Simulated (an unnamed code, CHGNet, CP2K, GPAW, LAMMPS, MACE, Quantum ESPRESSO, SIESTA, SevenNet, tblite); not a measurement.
# Quantum ESPRESSO on liquid Al2O3 at 2500 K (95 atoms): settings compared

How far do other settings of Quantum ESPRESSO move the forces in liquid Al2O3 at 2500 K (95 atoms)? One run of the same program serves as the yardstick.

Program: Quantum ESPRESSO 7.5. Level of theory: the method is named at each step. Results are calculated unless marked as measured.

### Step 1. The starting structure

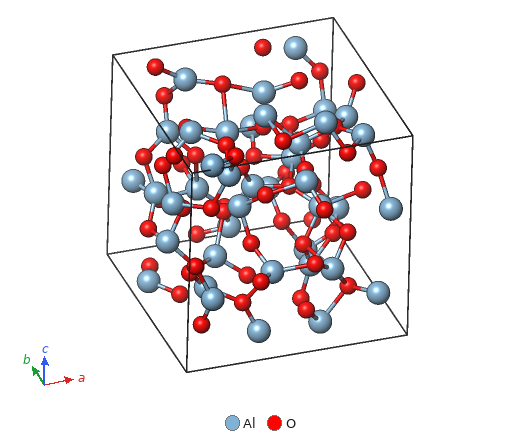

The starting structure, seen slightly off an axis (aluminium light blue, oxygen red). Bonds to atoms that aren't drawn are left out. Some periodic images of atoms are drawn too.

The cell holds 95 atoms: 38 Al and 57 O. Cell: a = 10.461 Å, b = 10.461 Å, c = 10.461 Å, α = 90.0°, β = 90.0°, γ = 90.0°. 95 atoms (38 Al, 57 O) placed at random at 2.81 g/cm³, melted at 4500 K for 20 ps at fixed volume with the Morse and Coulomb pair potential with partial charges (Pedone, Malavasi, Menziani, Cormack and Segre, J. Phys. Chem. B 110, 11780 (2006)). Snapshot at the end of a hold of 20 ps at 2500 K and fixed volume.

The yardstick, on the same geometry:

- method: Kohn-Sham DFT, PBE, SSSP efficiency 1.3.0 pseudopotentials, plane waves (Quantum ESPRESSO 7.5); sssp-pbe-1.3.0-efficiency, cutoffs 60/480 Ry, Γ point
- r.m.s. force component: 2.806 eV/Å
- longest force: 14.18 eV/Å
- pressure: 4.765 GPa
- gap (highest filled to lowest empty level): 1.41 eV
- time: 3.1 min on 4 MPI ranks of Arm Neoverse V2, shared host
- CPU time: 12 min

### Step 2. PBE, sssp-1.3.0-efficiency, 35/280 Ry

Method: Kohn-Sham DFT, PBE, SSSP efficiency 1.3.0 pseudopotentials, plane waves.

Contents of pw.in:

```
&control
  calculation = 'scf'
  pseudo_dir = './pseudo'
  outdir = './tmp'
  disk_io = 'none'
  tprnfor = .true.
  tstress = .true.
/
&system
  ibrav = 0
  nat = 95
  ntyp = 2
  ecutwfc = 35
  ecutrho = 280
  nosym = .true.
  occupations = 'smearing'
  smearing = 'fd'
  degauss = 0.003675
/
&electrons
  conv_thr = 4.8e-07
  electron_maxstep = 100
  mixing_beta = 0.4
  mixing_mode = 'plain'
  diagonalization = 'david'
/
ATOMIC_SPECIES
Al 26.982 Al.upf
O 15.999 O.upf
CELL_PARAMETERS angstrom
10.46110 0.00000 0.00000
0.00000 10.46110 0.00000
0.00000 0.00000 10.46110
ATOMIC_POSITIONS crystal
Al 0.31092 0.51954 0.21712
Al 0.72508 0.71464 0.51916
Al 0.26028 0.24210 0.79901
Al 0.88878 0.06937 0.19112
Al 0.90041 0.62339 0.28648
Al 0.68242 0.21330 0.99994
Al 0.70029 0.39764 0.17473
Al 0.88722 0.30090 0.84609
Al 0.67418 0.86242 0.28690
Al 0.66824 0.48780 0.73504
Al 0.82751 0.98856 0.88671
Al 0.10574 0.71448 0.45568
Al 0.06069 0.38405 0.60796
Al 0.71132 0.16131 0.29101
Al 0.48339 0.41899 0.94898
Al 0.10918 0.99850 0.34860
Al 0.96809 0.15614 0.54675
Al 0.21492 0.87924 0.64562
Al 0.16972 0.24799 0.24853
Al 0.52350 0.92503 0.08701
Al 0.19263 0.53841 0.85032
Al 0.38214 0.15450 0.04421
Al 0.27903 0.85572 0.91037
Al 0.40429 0.66326 0.73649
Al 0.35397 0.35611 0.55683
Al 0.10780 0.04185 0.99357
Al 0.07742 0.69380 0.03171
Al 0.63458 0.98000 0.53319
Al 0.80349 0.73535 0.02785
Al 0.59718 0.74641 0.85087
Al 0.06507 0.44710 0.37906
Al 0.92781 0.87977 0.61762
Al 0.59628 0.19822 0.72938
Al 0.91061 0.57390 0.77123
Al 0.74312 0.41029 0.45198
Al 0.49851 0.58581 0.49429
Al 0.34268 0.84513 0.35635
Al 0.42871 0.13587 0.34358
O 0.32855 0.00307 0.39111
O 0.18888 0.25679 0.63664
O 0.42985 0.24662 0.66374
O 0.64649 0.35113 0.68770
O 0.39600 0.97644 0.04057
O 0.31435 0.18043 0.18480
O 0.16529 0.82429 0.34898
O 0.08012 0.20734 0.36156
O 0.65031 0.91427 0.96641
O 0.63625 0.07520 0.65201
O 0.80979 0.44518 0.81825
O 0.60142 0.07753 0.38552
O 0.59301 0.83146 0.48154
O 0.49262 0.21991 0.93808
O 0.82101 0.63108 0.63804
O 0.03693 0.60830 0.35360
O 0.93132 0.96270 0.76538
O 0.18174 0.40529 0.25607
[... 35 atom lines left out ...]
O 0.31705 0.80579 0.55228
O 0.04404 0.47431 0.74946
O 0.25267 0.15125 0.94798
O 0.92510 0.98806 0.00654
K_POINTS gamma
```

Run with:

```bash
$ OMP_NUM_THREADS=1 mpirun -np 2 pw.x -in pw.in > output.txt
```

What it wrote:

```text
Program PWSCF
     gamma-point specific algorithms are used
     Parallelization info
     sticks:   dense  smooth     PW     G-vecs:    dense   smooth      PW
     Min        4358    2185    546               305730   108099   13539
     Max        4359    2188    547               305731   108100   13542
     Sum        8717    4373   1093               611461   216199   27081
     bravais-lattice index     =            0
     lattice parameter (alat)  =      19.7686  a.u.
     unit-cell volume          =    7725.5367 (a.u.)^3
     number of atoms/cell      =           95
     number of atomic types    =            2
     number of electrons       =       456.00
     number of Kohn-Sham states=          274
     kinetic-energy cutoff     =      35.0000  Ry
     charge density cutoff     =     280.0000  Ry
     scf convergence threshold =      4.8E-07
     mixing beta               =       0.4000
     number of iterations used =            8  plain     mixing
     Exchange-correlation= SLA  PW   PBX  PBC
                           (   1   4   3   4   0   0   0)
     crystal axes: (cart. coord. in units of alat)
               a(1) = (   1.000000   0.000000   0.000000 )
               a(2) = (   0.000000   1.000000   0.000000 )
               a(3) = (   0.000000   0.000000   1.000000 )
     reciprocal axes: (cart. coord. in units 2 pi/alat)
               b(1) = (  1.000000  0.000000  0.000000 )
               b(2) = (  0.000000  1.000000  0.000000 )
               b(3) = (  0.000000  0.000000  1.000000 )
     PseudoPot. # 1 for Al:
     Pseudo is Projector augmented-wave + core cor, Zval =  3.0
     PseudoPot. # 2 for O :
     Pseudo is Projector augmented-wave + core cor, Zval =  6.0
     atomic species   valence    mass     pseudopotential
     Al                3.00    26.98200     Al( 1.00)
     O                 6.00    15.99900     O ( 1.00)
     No symmetry found
   Cartesian axes
     number of k points=     1  Fermi-Dirac smearing, width (Ry)=  0.0037
                       cart. coord. in units 2pi/alat
        k(    1) = (   0.0000000   0.0000000   0.0000000), wk =   2.0000000
     Dense  grid:   305731 G-vectors     FFT dimensions: ( 108, 108, 108)
     Smooth grid:   108100 G-vectors     FFT dimensions: (  75,  75,  75)
     Check: negative core charge=   -0.000001
     Initial potential from superposition of free atoms
     starting charge     455.9129, renormalised to     456.0000
     Starting wfcs are  380 randomized atomic wfcs
     Self-consistent Calculation
     iteration #  1     ecut=    35.00 Ry     beta= 0.40
     total energy              =   -3876.18043728 Ry
     estimated scf accuracy    <      28.31133996 Ry
     iteration #  2     ecut=    35.00 Ry     beta= 0.40
     total energy              =   -3882.77495798 Ry
     estimated scf accuracy    <       1.55008729 Ry
     iteration #  3     ecut=    35.00 Ry     beta= 0.40
     total energy              =   -3882.86887688 Ry
     estimated scf accuracy    <       0.43144490 Ry
     iteration #  4     ecut=    35.00 Ry     beta= 0.40
     total energy              =   -3882.89992605 Ry
     estimated scf accuracy    <       0.13096995 Ry
     iteration #  5     ecut=    35.00 Ry     beta= 0.40
     total energy              =   -3882.91386132 Ry
     estimated scf accuracy    <       0.02270091 Ry
     iteration #  6     ecut=    35.00 Ry     beta= 0.40
     total energy              =   -3882.91474457 Ry
     estimated scf accuracy    <       0.00354546 Ry
     iteration #  7     ecut=    35.00 Ry     beta= 0.40
     total energy              =   -3882.91582899 Ry
     estimated scf accuracy    <       0.00055283 Ry
     iteration #  8     ecut=    35.00 Ry     beta= 0.40
     total energy              =   -3882.91584523 Ry
     estimated scf accuracy    <       0.00011944 Ry
     iteration #  9     ecut=    35.00 Ry     beta= 0.40
     total energy              =   -3882.91588190 Ry
     estimated scf accuracy    <       0.00001330 Ry
     iteration # 10     ecut=    35.00 Ry     beta= 0.40
     total energy              =   -3882.91588452 Ry
     estimated scf accuracy    <       0.00000149 Ry
     iteration # 11     ecut=    35.00 Ry     beta= 0.40
     total energy              =   -3882.91588492 Ry
     estimated scf accuracy    <       0.00000060 Ry
     iteration # 12     ecut=    35.00 Ry     beta= 0.40
     End of self-consistent calculation
          k = 0.0000 0.0000 0.0000 ( 13541 PWs)   bands (ev):
   -15.6302 -15.2185 -15.1502 -14.9902 -14.7714 -14.6165 -14.4682 -14.4401
   -14.3395 -14.3038 -14.1378 -14.1153 -14.0570 -14.0048 -13.9383 -13.8196
   -13.7243 -13.6543 -13.6256 -13.4197 -13.3165 -13.2884 -13.2506 -13.1924
   -13.1250 -13.0908 -13.0196 -12.9939 -12.9499 -12.9038 -12.8512 -12.8088
   -12.7533 -12.7338 -12.7201 -12.6729 -12.5867 -12.4957 -12.4778 -12.3841
   -12.3422 -12.3247 -12.1941 -12.0616 -11.9987 -11.9525 -11.8798 -11.8435
   -11.8095 -11.6952 -11.6335 -11.4754 -11.3879 -11.2719 -11.0970 -11.0824
   -10.3100  -2.8782  -2.8349  -2.5916  -2.5118  -2.4065  -2.2753  -2.2219
    -2.1049  -1.9972  -1.8890  -1.8550  -1.7880  -1.7112  -1.6879  -1.6264
    -1.5841  -1.5425  -1.4920  -1.2419  -1.2056  -1.1930  -1.1700  -1.0681
    -1.0372  -1.0088  -0.9428  -0.8814  -0.8167  -0.8073  -0.7403  -0.7197
    -0.6741  -0.6670  -0.5957  -0.5505  -0.5370  -0.3658  -0.3558  -0.3217
[...]
8.3866   8.6056   8.7828   8.9611   9.1019   9.2137   9.2940   9.3566
     9.4707   9.5994   9.7019   9.7770   9.8437   9.9065  10.1194  10.2098
    10.2840  10.2930  10.4044  10.4182  10.4811  10.5703  10.8013  10.8566
    10.8720  10.9631  11.0081  11.0359  11.1356  11.2270  11.2591  11.3835
    11.4275  11.4745  11.5262  11.6639  11.7525  11.8331  11.8720  11.9783
    12.0491  12.1093
     the Fermi energy is     5.6656 ev
!    total energy              =   -3882.91588504 Ry
     total all-electron energy =    -27040.614452 Ry
     estimated scf accuracy    <       0.00000003 Ry
     smearing contrib. (-TS)   =      -0.00000020 Ry
     internal energy E=F+TS    =   -3882.91588483 Ry
     The total energy is F=E-TS. E is the sum of the following terms:
     one-electron contribution =    -886.40728444 Ry
     hartree contribution      =     724.10847066 Ry
     xc contribution           =    -531.20137352 Ry
     ewald contribution        =   -1329.78669510 Ry
     one-center paw contrib.   =   -1859.62900243 Ry
     convergence has been achieved in  12 iterations
     Forces acting on atoms (cartesian axes, Ry/au):
     atom    1 type  1   force =     0.05431037   -0.01312162    0.00547908
     atom    2 type  1   force =     0.03153362    0.00283772    0.06620998
     atom    3 type  1   force =     0.03545583    0.00768991   -0.06779839
     atom    4 type  1   force =     0.20135550    0.00444189   -0.21769648
     atom    5 type  1   force =    -0.06627795   -0.09351018   -0.33359449
     atom    6 type  1   force =    -0.12886892   -0.08737727    0.14238592
     atom    7 type  1   force =     0.13387732    0.09515256   -0.01748439
     atom    8 type  1   force =     0.08519395   -0.08071866   -0.01844921
     atom    9 type  1   force =    -0.09434394    0.00296590    0.13117227
     atom   10 type  1   force =     0.00850697    0.31068892    0.12632348
     atom   11 type  1   force =    -0.13627436    0.00522380   -0.08163459
     atom   12 type  1   force =     0.08280694   -0.05266352    0.03553002
[...]
atom   91 type  2   force =    -0.04678161   -0.11392241   -0.08591277
     atom   92 type  2   force =     0.10154059   -0.06522461   -0.09732789
     atom   93 type  2   force =     0.10389487    0.00808995    0.03201194
     atom   94 type  2   force =    -0.14626245   -0.01215792   -0.07691523
     atom   95 type  2   force =     0.10116692    0.03282859    0.21107535
     Total force =     1.841942     Total SCF correction =     0.000290
     Computing stress (Cartesian axis) and pressure
          total   stress  (Ry/bohr**3)                   (kbar)     P=      -65.62
  -0.00052635   0.00007415   0.00008717          -77.43       10.91       12.82
   0.00007415  -0.00053478   0.00025185           10.91      -78.67       37.05
   0.00008717   0.00025185  -0.00027712           12.82       37.05      -40.77
     Message from routine punch:
     Nothing written, as per user request (disk_io='none')
```

Elapsed: 3.1 min, on 2 MPI ranks of Arm Neoverse V2, shared host; peak memory 1.8 GiB.

Banners, paths, timers and routine set-up lines are dropped from the logs unmarked, and long logs keep their key lines alone; longer cuts are marked.

Numbers from this run, and their distance from the reference:

```
r.m.s. force component                           : 2.805 eV/Å
r.m.s. difference of force components            : 10.03 meV/Å
longest difference of force vectors              : 34.4 meV/Å
force difference over r.m.s. force               : 0.3574 %
slope of forces against the reference's          : 0.9997
correlation of force components                  : 1
gap (highest filled to lowest empty level) : 1.402 eV
gap difference                                   : -0.0086 eV
pressure                                         : -6.562 GPa
pressure difference                              : -11.33 GPa
energy less the same-level run's                 : 123.5 meV/atom
r.m.s. force difference from the same-level run  : 10.03 meV/Å
```

This is a coarse setting, run to see what it loses.

Length of the force difference by element (eV/Å):

```
element  atoms    mean   most
     Al     38  0.0067  0.011
      O     57   0.020  0.034
```

Levels nearest the highest filled one (eV from it): -0.86, -0.78, -0.73, -0.61, -0.55, -0.42, -0.39, -0.35, -0.19, -0.14, -0.10, 0.00, 1.40, 2.67, 2.88, 3.36, 3.43, 3.65, 3.82, 4.00, 4.14, 4.25, 4.33, 4.40.

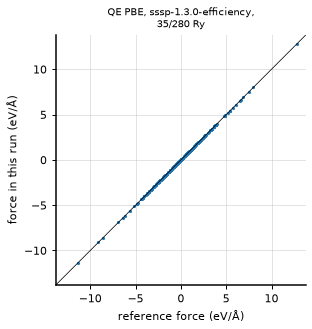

Force components against those of the reference; the line marks equality.

A closer look about Al29, which bears the longest force: 11 atoms, nearest first, numbered in the order of the input, with positions taken from that point.

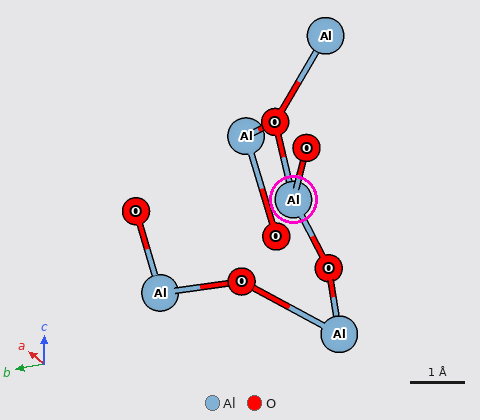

The atoms of the table, within 3.1 Å (arrows a, b, c point along x, y, z); some may hide others; the central atom is ringed.

```
atom      x      y      z  distance (Å)  bonds     Fx     Fy  Fz (eV/Å)
Al29   0.00   0.00   0.00          0.00      3   3.69   4.89      12.78
 O79  -0.68  -0.40  -1.21          1.44      2  -5.13  -4.86     -11.38
 O60   1.35  -0.29   0.98          1.69      3   2.44  -1.51       2.01
 O81  -1.07   0.26   1.55          1.90      2   0.60  -2.25      -4.82
 O47  -1.60   1.87  -0.64          2.55      3   1.39  -0.28      -1.59
 O59   1.98  -0.62  -1.69          2.67      2   0.80   1.02       3.08
Al30  -2.16   0.12  -1.85          2.85      5  -0.57   2.70       5.40
Al27   2.87  -0.43   0.04          2.90      4  -3.48   2.11      -2.70
 O95   1.27   2.64  -0.22          2.94      3   2.60   0.84       5.43
Al11   0.25   2.65  -1.48          3.04      4  -3.50   0.13      -2.10
 Al5   1.01  -1.17   2.71          3.12      4  -1.70  -2.40      -8.58
```

Forces lie 0.36 % from the reference's, at 0.50 times its CPU time (on 2 against 4 cores).

The difference per atom is largest on O (0.020 eV/Å on average, against 0.0067 on Al).

Within one program, basis, potentials and functional, energies share a zero. Each run against its twin at the usual cutoff or grid and solver:

```
                                     run                              twin  Δ energy (meV/atom)  Δ force, r.m.s. (meV/Å)         CPU time over the twin's
QE PBE, sssp-1.3.0-efficiency, 35/280 Ry  sssp-1.3.0-efficiency, 60/480 Ry                  123                     10.0  0.50 (this twin ran on 4 cores)
```

### Step 3. Outcome

```json
{
  "force difference from the reference": "QE PBE, sssp-1.3.0-efficiency, 35/280 Ry (coarse), 0.36 %",
  "its CPU time": "6.2 min"
}
```

What this shows: Runs with settings chosen to be coarse differ by 0.36 % (QE PBE, sssp-1.3.0-efficiency, 35/280 Ry). PBE gaps agree with the reference's 1.41 eV within 0.009 eV. In pressure, QE PBE, sssp-1.3.0-efficiency, 35/280 Ry misses by -11.3 GPa, at the same functional; a cutoff this low leaves a large Pulay stress. The reference's pressure holds the uncorrected Pulay stress of its 60 Ry basis, so small pressure differences, and their order, may be the reference's own error. The frame stands for 2500 K, but pressures are static and levels are smeared at 580 K. The network of bonds at the start is that of the classical potential that made the cell, and needn't be the one that DFT or experiment would give. The reference's stress is far from hydrostatic: its diagonal is 3.6, 3.5, 7.3 GPa, compression counted positive. The electronic-structure runs sample only Γ, in a cell whose shortest periodic width is 10 Å.

[Also dropped from logs without a mark: logging warnings of Python, and SIESTA's first energy breakdown and zero terms.]

[Logs are printed without paths, hosts, clocks, repeated set-up lines and the standing remarks that a program may print on its own settings, such as how far it seeks lower states.]

[Hosts, paths, dates, database ids (printed as entryN), source tags and the programs' standing remarks are cut or masked in the printed files.]
